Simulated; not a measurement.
**Geometry relaxation, with input and output: ZrBAsC (part 1 of 3)**

- system: ZrBAsC (interface cell, 12 atoms in the cell)
- method: DFT r2SCAN, scalar-relativistic, plane waves, PAW, no spin polarisation

The structure derives from an entry of the Crystallography Open Database. It belongs to a series of runs on one base structure; here: film shifted by (0, 0) in the plane. Figures and captions count atoms from 1; the log counts them from 0 in places.

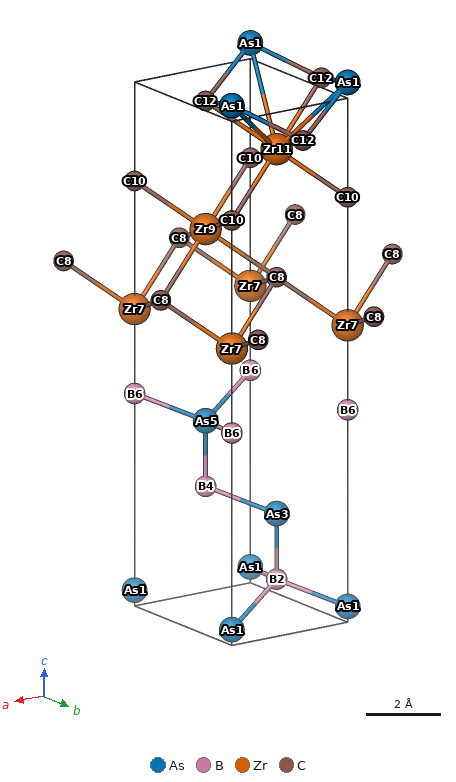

Fig. 1: The input geometry (ball-and-stick view of the cell of the calculation, seen at an oblique angle; bonded neighbours outside the cell are drawn too; atoms are numbered from 1 in the order of the input). An atom can appear more than once, as a periodic image.

Key numbers

- outcome: converged
- electrons treated: 102
- free energy: −28407.3499 eV
- Fermi energy: 13.083 eV
- gap on the k-point mesh: 0.31 eV
- final volume: 163.13 Å³
- largest force (length of the vector) at the end: 0.003 eV/Å
- hardware: 4 threads of AMD EPYC (Zen 3), 32 GiB of memory available, shared host
- wall time: 21 min (CPU time 84 min)
- peak memory: 1.5 GiB

Input file
```yaml
crystal:
  lattice:
    - [3.3826817406, 0.0, 0.0]
    - [-1.6913408703, 2.9294883203, 0.0]
    - [0.0, 0.0, 16.5620553738]
  atoms:
    - { symbol: As, position: [1.0, 1.0, 0.0301894897] }
    - { symbol: B, position: [0.3333333333, 0.6666666667, 0.0718803912] }
    - { symbol: As, position: [1.3333333333, 1.6666666667, 0.1969530956] }
    - { symbol: B, position: [0.6666666667, 1.3333333333, 0.2386439971] }
    - { symbol: As, position: [1.6666666667, 2.3333333333, 0.3637167015] }
    - { symbol: B, position: [1.0, 2.0, 0.405407603] }
    - { symbol: Zr, position: [1.0, 2.0, 0.566619478] }
    - { symbol: C, position: [0.3333366774, 1.6666633226, 0.6481029901] }
    - { symbol: Zr, position: [0.6666733548, 2.3333266452, 0.7295865023] }
    - { symbol: C, position: [1.00322e-05, 1.9999899678, 0.8110700145] }
    - { symbol: Zr, position: [0.3333467096, 2.6666532904, 0.8925535267] }
    - { symbol: C, position: [-0.333316613, 2.333316613, 0.9740370389] }
basis:
  ecutwfc: 500
kpoints:
  mp_grid: { grid: [12, 12, 2] }
hamiltonian:
  xc: r2scan
scf:
  occupations: { method: gaussian, width: 0.1 }
output:
  forces: true
  stress: true
  eigenvalues: true
  populations: true
  write_density: true
  write_potential: true
  elf: true
  volumetric_format: npy
relax:
  adjacent_minimum: "off"
  f_tol: 0.02
  max_steps: 70
  cell: { fix: [a, b, gamma, alpha, beta], stress_tol: 0.15 }
```

Launch command:
```bash
dft run input.yaml --threads 4 --pin off --max-ram 10240MiB --backend cpu --events-out ev --progress --plain --runs-dir out
```

Output
```
Engine: dft, x86_64-unknown-linux-gnu
Pseudopotentials: kind: paw
Pseudopotential: As, paw, valence charge 15, recommended cutoff 500 eV (meta_gga), As.paw
Pseudopotential: B, paw, valence charge 3, recommended cutoff 500 eV (meta_gga), B.paw
Pseudopotential: Zr, paw, valence charge 12, recommended cutoff 500 eV (meta_gga), Zr.paw
Pseudopotential: C, paw, valence charge 4, recommended cutoff 500 eV (meta_gga), C.paw
Functional definition: r2SCAN
  parameter k0 = 0.174
  parameter k1 = 0.065
  parameter a1 = 4.9479
  exchange = r2scan_x(k0 = k0, k1 = k1, a1 = a1)
  correlation = r2scan_c
Crystal: 12 atoms, lattice volume = 164.122 Å³
Basis set: ecut = 500 eV, 4177 PW (Γ), exchange–correlation on 100×100×500 points (64 copies of the dense FFT grid, shifted against one another)
Bands: 63, of which v1, the nominal top of the filled ones, is band 51 counted from 1 (50 counted from 0)
Symmetry: 2 space group operations
Space group: Cm (ITA 8), of the structure as read, at distance tolerance 5.5e-5 Å
k-points: 86 of 288 (time reversal used)
Non-local potential: As, projectors of the file, l = 0: 2, l = 1: 2, l = 2: 3, l = 3: 1
Non-local potential: B, projectors of the file, l = 0: 2, l = 1: 2, l = 2: 1
Non-local potential: Zr, projectors of the file, l = 0: 3, l = 1: 2, l = 2: 2, l = 3: 2
Non-local potential: C, projectors of the file, l = 0: 2, l = 1: 2, l = 2: 1
PAW form: soft (Blöchl's): semilocal exchange-correlation on the pseudo side does not see the compensation charge
PAW frozen core: As, regenerated for the run's functional (the file was generated under x = pbe(κ = 0.804, μ = 0.2195149727645171), c = pbe(β = 0.06672455060314922))
PAW frozen core: B, regenerated for the run's functional (the file was generated under x = pbe(κ = 0.804, μ = 0.2195149727645171), c = pbe(β = 0.06672455060314922))
PAW frozen core: Zr, regenerated for the run's functional (the file was generated under x = pbe(κ = 0.804, μ = 0.2195149727645171), c = pbe(β = 0.06672455060314922))
PAW frozen core: C, regenerated for the run's functional (the file was generated under x = pbe(κ = 0.804, μ = 0.2195149727645171), c = pbe(β = 0.06672455060314922))
PAW one-centre angular grid: As, 590 points (default); XC on 160 Gauss nodes
PAW one-centre angular grid: B, 302 points (default); XC on 160 Gauss nodes
PAW one-centre angular grid: Zr, 590 points (default); XC on 160 Gauss nodes
PAW one-centre angular grid: C, 302 points (default); XC on 239 of its mesh's 2573 points in the sphere
Initial density: superposition of atomic densities (neutral atoms: chi_scale 0, normalization atom), corrected by the library's trained network
Initial wavefunctions: pseudopotential atomic-orbital guess
Functional: x = r2scan, c = r2scan; τ floored in thin density (d = 2e-4 eV/Å³)
SCF iter   1: F=—  HF=-28401.881970 eV  |F-HF|=—  |Δ(HF+E_count)|=         —  Δρ=1.13e-2  dr2=1.00e0  dr2_τ=5.71e-1  ethr=1.77e-3  ⟨swp⟩=6.0  Hψ=21593  notcnv=0  defer=55
preconditioner: auto → Kerker (q_TF=auto, 2.520 Å⁻¹)  [metal: Δε(μ)=0.042 eV  Ē_g=8.763 eV  σ=0.100 eV  W_gap=0.23  n_scr=54 (ndim 8)  ℏωp=20.1 eV  f_vac=0.000  D(μ)=4.89/eV (n_scr^D=42)]
SCF iter   2: F=—  HF=-28402.047385 eV  |F-HF|=—  |Δ(HF+E_count)|=   1.65e-1  Δρ=6.90e-3  dr2=6.77e-1  dr2_τ=3.44e-3  ethr=9.83e-4  ⟨swp⟩=2.0  Hψ=6728  notcnv=0  defer=523
SCF iter   3: F=—  HF=-28402.016495 eV  |F-HF|=—  |Δ(HF+E_count)|=   3.09e-2  Δρ=2.68e-3  dr2=2.39e-1  dr2_τ=9.30e-4  ethr=6.64e-4  ⟨swp⟩=2.0  Hψ=5225  notcnv=0  defer=523
SCF iter   4: F=—  HF=-28402.005464 eV  |F-HF|=—  |Δ(HF+E_count)|=   1.10e-2  Δρ=1.68e-3  dr2=2.97e-2  dr2_τ=8.28e-4  ethr=2.34e-4  ⟨swp⟩=1.7  Hψ=5303  notcnv=0  defer=517
SCF iter   5: F=—  HF=-28402.003599 eV  |F-HF|=—  |Δ(HF+E_count)|=   1.86e-3  Δρ=6.79e-4  dr2=7.17e-3  dr2_τ=1.14e-4  ethr=2.92e-5  ⟨swp⟩=2.3  Hψ=9687  notcnv=0  defer=475
SCF iter   6: F=—  HF=-28402.003324 eV  |F-HF|=—  |Δ(HF+E_count)|=   2.75e-4  Δρ=2.60e-4  dr2=6.34e-4  dr2_τ=8.79e-6  ethr=7.03e-6  ⟨swp⟩=1.8  Hψ=5431  notcnv=0  defer=475
SCF iter   7: F=—  HF=-28402.003320 eV  |F-HF|=—  |Δ(HF+E_count)|=   4.48e-6  Δρ=1.28e-4  dr2=8.51e-5  dr2_τ=2.07e-6  ethr=6.22e-7  ⟨swp⟩=2.0  Hψ=8981  notcnv=0  defer=475
SCF iter   8: F=—  HF=-28402.003274 eV  |F-HF|=—  |Δ(HF+E_count)|=   4.55e-5  Δρ=5.14e-5  dr2=2.86e-5  dr2_τ=6.77e-7  ethr=8.34e-8  ⟨swp⟩=2.0  Hψ=9073  notcnv=0  defer=475
SCF iter   9: F=—  HF=-28402.003274 eV  |F-HF|=—  |Δ(HF+E_count)|=   6.43e-7  Δρ=2.32e-5  dr2=9.22e-6  dr2_τ=9.56e-8  ethr=2.80e-8  ⟨swp⟩=2.1  Hψ=8699  notcnv=0  defer=475
SCF iter  10: F=—  HF=-28402.003274 eV  |F-HF|=—  |Δ(HF+E_count)|=   1.89e-7  Δρ=1.19e-5  dr2=3.20e-6  dr2_τ=2.18e-8  ethr=9.04e-9  ⟨swp⟩=1.7  Hψ=5103  notcnv=0  defer=475
SCF iter  11: F=—  HF=-28402.003274 eV  |F-HF|=—  |Δ(HF+E_count)|=   5.34e-8  Δρ=7.34e-6  dr2=4.66e-7  dr2_τ=1.35e-8  ethr=3.13e-9  ⟨swp⟩=1.2  Hψ=5125  notcnv=0  defer=475
SCF iter  12: F=—  HF=-28402.003274 eV  |F-HF|=—  |Δ(HF+E_count)|=   6.13e-8  Δρ=3.84e-6  dr2=3.61e-7  dr2_τ=2.96e-9  ethr=4.56e-10  ⟨swp⟩=2.0  Hψ=9049  notcnv=0  defer=475
SCF iter  13: F=-28402.003273 eV  HF=-28402.003274 eV  |F-HF|=5.40e-8  |Δ(HF+E_count)|=   4.61e-9  Δρ=2.04e-6  dr2=5.77e-8  dr2_τ=7.67e-10  ethr=9.80e-11  ⟨swp⟩=13.7  Hψ=37580  notcnv=0
SCF 1 converged in 13 iterations: F = -28402.003273 eV  dr2 = 5.77e-8
  greatest PAW one-centre occupation: 0.999 electrons in one spin orbital (limit 2), on the As atom at site 0 (counted from 0), in its partial waves of l = 2
relax step   1: F+E_penalty+E_count = -28402.00327346 eV  Δ(F+E_penalty+E_count) = +0.000e0 eV  max|allowed force component| = 2.104e0 eV/Å  Δτ_max = 0.0000 Å  P = +0.605 GPa  Ω = 164.122 Å³  fix = [a, b, alpha, beta, gamma]  reactions: a +1.368, b +1.368 GPa; alpha -0.001, beta +0.001, gamma -0.790 GPa/rad  (13 SCF iters, dr2 threshold 1.00e-7 eV, accepted)
Crystal: 12 atoms, lattice volume = 161.934 Å³
Basis set: ecut = 500 eV, 4115 PW (Γ), exchange–correlation on 100×100×500 points (64 copies of the dense FFT grid, shifted against one another)
Initial density: handed on by an earlier stage of this run
Initial wavefunctions: those handed on with the density
SCF iter   1: F=—  HF=-28402.786167 eV  |F-HF|=—  |Δ(HF+E_count)|=         —  Δρ=2.13e-2  dr2=7.89e0  dr2_τ=3.63e0  ethr=3.10e-3  ⟨swp⟩=9.1  Hψ=22436  notcnv=0  defer=52
preconditioner: auto → Kerker (q_TF=auto, 2.526 Å⁻¹)  [metal: Δε(μ)=0.009 eV  Ē_g=8.541 eV  σ=0.100 eV  W_gap=0.05  n_scr=54 (ndim 8)  ℏωp=20.2 eV  f_vac=0.000  D(μ)=7.25/eV (n_scr^D=68)]
SCF iter   2: F=—  HF=-28403.204229 eV  |F-HF|=—  |Δ(HF+E_count)|=   4.18e-1  Δρ=1.20e-2  dr2=2.57e0  dr2_τ=1.45e-2  ethr=3.10e-3  ⟨swp⟩=2.0  Hψ=6789  notcnv=0  defer=447
SCF iter   3: F=—  HF=-28403.110966 eV  |F-HF|=—  |Δ(HF+E_count)|=   9.33e-2  Δρ=5.90e-3  dr2=6.54e-1  dr2_τ=1.31e-2  ethr=2.52e-3  ⟨swp⟩=1.6  Hψ=5047  notcnv=0  defer=447
SCF iter   4: F=—  HF=-28403.089976 eV  |F-HF|=—  |Δ(HF+E_count)|=   2.10e-2  Δρ=2.69e-3  dr2=1.45e-1  dr2_τ=1.89e-3  ethr=6.41e-4  ⟨swp⟩=1.2  Hψ=6299  notcnv=0  defer=483
SCF iter   5: F=—  HF=-28403.085904 eV  |F-HF|=—  |Δ(HF+E_count)|=   4.07e-3  Δρ=1.28e-3  dr2=1.85e-2  dr2_τ=2.01e-4  ethr=1.42e-4  ⟨swp⟩=1.1  Hψ=4898  notcnv=0  defer=483
SCF iter   6: F=—  HF=-28403.085464 eV  |F-HF|=—  |Δ(HF+E_count)|=   4.41e-4  Δρ=8.29e-4  dr2=8.04e-3  dr2_τ=2.08e-4  ethr=1.81e-5  ⟨swp⟩=2.0  Hψ=6534  notcnv=0  defer=483
SCF iter   7: F=—  HF=-28403.085162 eV  |F-HF|=—  |Δ(HF+E_count)|=   3.02e-4  Δρ=2.94e-4  dr2=6.07e-4  dr2_τ=1.02e-5  ethr=7.89e-6  ⟨swp⟩=1.7  Hψ=7650  notcnv=0  defer=483
SCF iter   8: F=—  HF=-28403.085102 eV  |F-HF|=—  |Δ(HF+E_count)|=   5.97e-5  Δρ=1.30e-4  dr2=2.01e-4  dr2_τ=4.09e-6  ethr=5.95e-7  ⟨swp⟩=2.0  Hψ=9091  notcnv=0  defer=541
SCF iter   9: F=—  HF=-28403.085097 eV  |F-HF|=—  |Δ(HF+E_count)|=   5.49e-6  Δρ=5.68e-5  dr2=3.77e-5  dr2_τ=4.60e-7  ethr=1.97e-7  ⟨swp⟩=1.5  Hψ=4964  notcnv=0  defer=547
SCF iter  10: F=—  HF=-28403.085096 eV  |F-HF|=—  |Δ(HF+E_count)|=   6.69e-7  Δρ=2.28e-5  dr2=7.75e-6  dr2_τ=1.35e-7  ethr=3.69e-8  ⟨swp⟩=1.9  Hψ=5522  notcnv=0  defer=553
SCF iter  11: F=—  HF=-28403.085095 eV  |F-HF|=—  |Δ(HF+E_count)|=   3.55e-7  Δρ=1.13e-5  dr2=2.75e-6  dr2_τ=2.91e-8  ethr=7.60e-9  ⟨swp⟩=2.1  Hψ=6716  notcnv=0  defer=553
SCF iter  12: F=-28403.085095 eV  HF=-28403.085095 eV  |F-HF|=4.43e-7  |Δ(HF+E_count)|=   1.25e-7  Δρ=5.83e-6  dr2=4.93e-7  dr2_τ=6.04e-9  ethr=1.18e-9  ⟨swp⟩=16.3  Hψ=44568  notcnv=0
SCF 2 converged in 12 iterations: F = -28403.085095 eV  dr2 = 4.93e-7
  Residual-converged pass: ⟨swp⟩=1.0  Hψ=5763  notcnv=0  max |occ|·‖R‖ = 7.1e-9 eV (tolerance 1.0e-8 eV)  dr2=4.93e-7  dr2_τ=6.04e-9  dr2_onsite=3.16e-8  max |Δocc| = 4.2e-11
relax step   2: F+E_penalty+E_count = -28403.08509493 eV  Δ(F+E_penalty+E_count) = -1.082e0 eV  max|allowed force component| = 1.796e0 eV/Å  Δτ_max = 0.1948 Å  P = +2.691 GPa  Ω = 161.934 Å³  energy of the carried Pulay correction = +7.022e-4 eV  fix = [a, b, alpha, beta, gamma]  reactions: a +0.555, b +0.555 GPa; alpha -0.001, beta +0.001, gamma -0.321 GPa/rad  (12 SCF iters, dr2 threshold 1.20e-6 eV, accepted)
[... from here on the SCF iterations and repeated set-up lines of each step are left out, up to the last step ...]
SCF 3 converged in 11 iterations: F = -28403.758862 eV  dr2 = 4.32e-7
relax step   3: F+E_penalty+E_count = -28403.75886174 eV  Δ(F+E_penalty+E_count) = -6.738e-1 eV  max|allowed force component| = 1.027e0 eV/Å  Δτ_max = 0.1948 Å  P = -2.010 GPa  Ω = 166.455 Å³  energy of the carried Pulay correction = -7.385e-4 eV  fix = [a, b, alpha, beta, gamma]  reactions: a -2.784, b -2.784 GPa; alpha -0.001, beta +0.001, gamma +1.606 GPa/rad  (11 SCF iters, dr2 threshold 1.20e-6 eV, accepted)
SCF 4 converged in 10 iterations: F = -28403.843310 eV  dr2 = 9.09e-7
relax step   4: F+E_penalty+E_count = -28403.84331005 eV  Δ(F+E_penalty+E_count) = -8.445e-2 eV  max|allowed force component| = 6.616e-1 eV/Å  Δτ_max = 0.1255 Å  P = -1.974 GPa  Ω = 166.507 Å³  energy of the carried Pulay correction = -7.548e-4 eV  fix = [a, b, alpha, beta, gamma]  reactions: a -2.603, b -2.603 GPa; alpha -0.001, beta +0.001, gamma +1.500 GPa/rad  (10 SCF iters, dr2 threshold 1.20e-6 eV, accepted)
SCF 5 converged in 11 iterations: F = -28403.964837 eV  dr2 = 1.86e-7
relax step   5: F+E_penalty+E_count = -28403.96483706 eV  Δ(F+E_penalty+E_count) = -1.215e-1 eV  max|allowed force component| = 5.972e-1 eV/Å  Δτ_max = 0.0830 Å  P = -0.723 GPa  Ω = 165.565 Å³  energy of the carried Pulay correction = -4.580e-4 eV  fix = [a, b, alpha, beta, gamma]  reactions: a -1.032, b -1.032 GPa; alpha -0.009, beta +0.009, gamma +0.580 GPa/rad  (11 SCF iters, dr2 threshold 1.20e-6 eV, accepted)
SCF 6 converged in 10 iterations: F = -28404.012150 eV  dr2 = 3.59e-7
relax step   6: F+E_penalty+E_count = -28404.01215045 eV  Δ(F+E_penalty+E_count) = -4.731e-2 eV  max|allowed force component| = 6.415e-1 eV/Å  Δτ_max = 0.0234 Å  P = -0.553 GPa  Ω = 165.555 Å³  energy of the carried Pulay correction = -4.549e-4 eV  fix = [a, b, alpha, beta, gamma]  reactions: a -0.567, b -0.567 GPa; alpha -0.015, beta +0.015, gamma +0.301 GPa/rad  (10 SCF iters, dr2 threshold 1.20e-6 eV, accepted)
SCF 7 converged in 12 iterations: F = -28403.845969 eV  dr2 = 4.48e-7
relax step   7: F+E_penalty+E_count = -28403.84596922 eV  Δ(F+E_penalty+E_count) = +1.662e-1 eV  max|allowed force component| = 1.819e0 eV/Å  Δτ_max = 0.1961 Å  P = +3.764 GPa  Ω = 164.354 Å³  energy of the carried Pulay correction = -7.372e-5 eV  fix = [a, b, alpha, beta, gamma]  (12 SCF iters, dr2 threshold 1.20e-6 eV, rejected (line search))
SCF 8 converged in 16 iterations: F = -28404.124550 eV  dr2 = 1.16e-10
relax step   8: F+E_penalty+E_count = -28404.12455031 eV  Δ(F+E_penalty+E_count) = -1.124e-1 eV  max|allowed force component| = 4.195e-1 eV/Å  Δτ_max = 0.0655 Å  P = +0.465 GPa  Ω = 165.453 Å³  energy of the carried Pulay correction = -4.224e-4 eV  fix = [a, b, alpha, beta, gamma]  reactions: a +0.875, b +0.875 GPa; alpha -0.079, beta +0.079, gamma -0.580 GPa/rad  (16 SCF iters, accepted)
SCF 9 converged in 10 iterations: F = -28404.154897 eV  dr2 = 3.66e-7
relax step   9: F+E_penalty+E_count = -28404.15489725 eV  Δ(F+E_penalty+E_count) = -3.035e-2 eV  max|allowed force component| = 3.641e-1 eV/Å  Δτ_max = 0.0549 Å  P = +1.712 GPa  Ω = 165.222 Å³  energy of the carried Pulay correction = -3.493e-4 eV  fix = [a, b, alpha, beta, gamma]  reactions: a +2.241, b +2.241 GPa; alpha -0.690, beta +0.690, gamma -1.948 GPa/rad  (10 SCF iters, dr2 threshold 1.20e-6 eV, accepted)
SCF 10 converged in 9 iterations: F = -28404.262421 eV  dr2 = 7.92e-7
relax step  10: F+E_penalty+E_count = -28404.26242100 eV  Δ(F+E_penalty+E_count) = -1.075e-1 eV  max|allowed force component| = 8.006e-1 eV/Å  Δτ_max = 0.0882 Å  P = +2.342 GPa  Ω = 165.390 Å³  energy of the carried Pulay correction = -4.025e-4 eV  fix = [a, b, alpha, beta, gamma]  reactions: a +3.041, b +3.041 GPa; alpha -1.842, beta +1.842, gamma -3.106 GPa/rad  (9 SCF iters, dr2 threshold 1.20e-6 eV, accepted)
SCF 11 converged in 9 iterations: F = -28404.721529 eV  dr2 = 6.91e-8
relax step  11: F+E_penalty+E_count = -28404.72152931 eV  Δ(F+E_penalty+E_count) = -4.591e-1 eV  max|allowed force component| = 1.750e0 eV/Å  Δτ_max = 0.1949 Å  P = +3.743 GPa  Ω = 165.608 Å³  energy of the carried Pulay correction = -4.714e-4 eV  fix = [a, b, alpha, beta, gamma]  reactions: a +4.803, b +4.803 GPa; alpha -3.252, beta +3.252, gamma -4.421 GPa/rad  (9 SCF iters, dr2 threshold 1.20e-6 eV, accepted)
SCF 12 converged in 10 iterations: F = -28405.380841 eV  dr2 = 9.28e-7
relax step  12: F+E_penalty+E_count = -28405.38084060 eV  Δ(F+E_penalty+E_count) = -6.593e-1 eV  max|allowed force component| = 1.647e0 eV/Å  Δτ_max = 0.1989 Å  P = +3.425 GPa  Ω = 165.996 Å³  energy of the carried Pulay correction = -5.938e-4 eV  fix = [a, b, alpha, beta, gamma]  reactions: a +4.262, b +4.262 GPa; alpha -3.115, beta +3.115, gamma -3.582 GPa/rad  (10 SCF iters, dr2 threshold 1.20e-6 eV, accepted)
SCF 13 converged in 12 iterations: F = -28405.991312 eV  dr2 = 4.01e-7
relax step  13: F+E_penalty+E_count = -28405.99131156 eV  Δ(F+E_penalty+E_count) = -6.105e-1 eV  max|allowed force component| = 1.138e0 eV/Å  Δτ_max = 0.1946 Å  P = -0.091 GPa  Ω = 166.485 Å³  energy of the carried Pulay correction = -7.479e-4 eV  fix = [a, b, alpha, beta, gamma]  reactions: a +0.225, b +0.225 GPa; alpha -2.123, beta +2.123, gamma -0.746 GPa/rad  (12 SCF iters, dr2 threshold 1.20e-6 eV, accepted)
SCF 14 converged in 11 iterations: F = -28406.485337 eV  dr2 = 2.25e-7
relax step  14: F+E_penalty+E_count = -28406.48533707 eV  Δ(F+E_penalty+E_count) = -4.940e-1 eV  max|allowed force component| = 1.046e0 eV/Å  Δτ_max = 0.2000 Å  P = -0.967 GPa  Ω = 166.250 Å³  energy of the carried Pulay correction = -6.738e-4 eV  fix = [a, b, alpha, beta, gamma]  reactions: a -0.612, b -0.612 GPa; alpha -0.745, beta +0.745, gamma +0.125 GPa/rad  (11 SCF iters, dr2 threshold 1.20e-6 eV, accepted)
SCF 15 converged in 8 iterations: F = -28406.929852 eV  dr2 = 7.77e-7
relax step  15: F+E_penalty+E_count = -28406.92985161 eV  Δ(F+E_penalty+E_count) = -4.445e-1 eV  max|allowed force component| = 4.083e-1 eV/Å  Δτ_max = 0.1960 Å  P = -0.937 GPa  Ω = 164.995 Å³  energy of the carried Pulay correction = -2.776e-4 eV  fix = [a, b, alpha, beta, gamma]  reactions: a -0.659, b -0.659 GPa; alpha +0.264, beta -0.264, gamma +0.711 GPa/rad  (8 SCF iters, dr2 threshold 1.20e-6 eV, accepted)
SCF 16 converged in 8 iterations: F = -28407.229911 eV  dr2 = 1.15e-6
relax step  16: F+E_penalty+E_count = -28407.22991102 eV  Δ(F+E_penalty+E_count) = -3.001e-1 eV  max|allowed force component| = 5.841e-1 eV/Å  Δτ_max = 0.2000 Å  P = -0.467 GPa  Ω = 162.925 Å³  energy of the carried Pulay correction = +3.829e-4 eV  fix = [a, b, alpha, beta, gamma]  reactions: a -0.687, b -0.687 GPa; alpha +0.762, beta -0.762, gamma +0.817 GPa/rad  (8 SCF iters, dr2 threshold 1.20e-6 eV, accepted)
SCF 17 converged in 9 iterations: F = -28407.258747 eV  dr2 = 9.17e-8
relax step  17: F+E_penalty+E_count = -28407.25874718 eV  Δ(F+E_penalty+E_count) = -2.884e-2 eV  max|allowed force component| = 5.351e-1 eV/Å  Δτ_max = 0.1931 Å  P = -0.727 GPa  Ω = 163.612 Å³  energy of the carried Pulay correction = +1.629e-4 eV  fix = [a, b, alpha, beta, gamma]  reactions: a -0.787, b -0.787 GPa; alpha +0.652, beta -0.652, gamma +0.873 GPa/rad  (9 SCF iters, dr2 threshold 1.20e-6 eV, accepted)
SCF 18 converged in 8 iterations: F = -28407.348625 eV  dr2 = 2.19e-7
relax step  18: F+E_penalty+E_count = -28407.34862506 eV  Δ(F+E_penalty+E_count) = -8.988e-2 eV  max|allowed force component| = 8.772e-2 eV/Å  Δτ_max = 0.1138 Å  P = -0.375 GPa  Ω = 163.122 Å³  energy of the carried Pulay correction = +3.197e-4 eV  fix = [a, b, alpha, beta, gamma]  reactions: a -0.612, b -0.612 GPa; alpha +0.089, beta -0.089, gamma +0.472 GPa/rad  (8 SCF iters, dr2 threshold 1.20e-6 eV, accepted)
SCF 19 converged in 7 iterations: F = -28407.349993 eV  dr2 = 3.28e-8
```
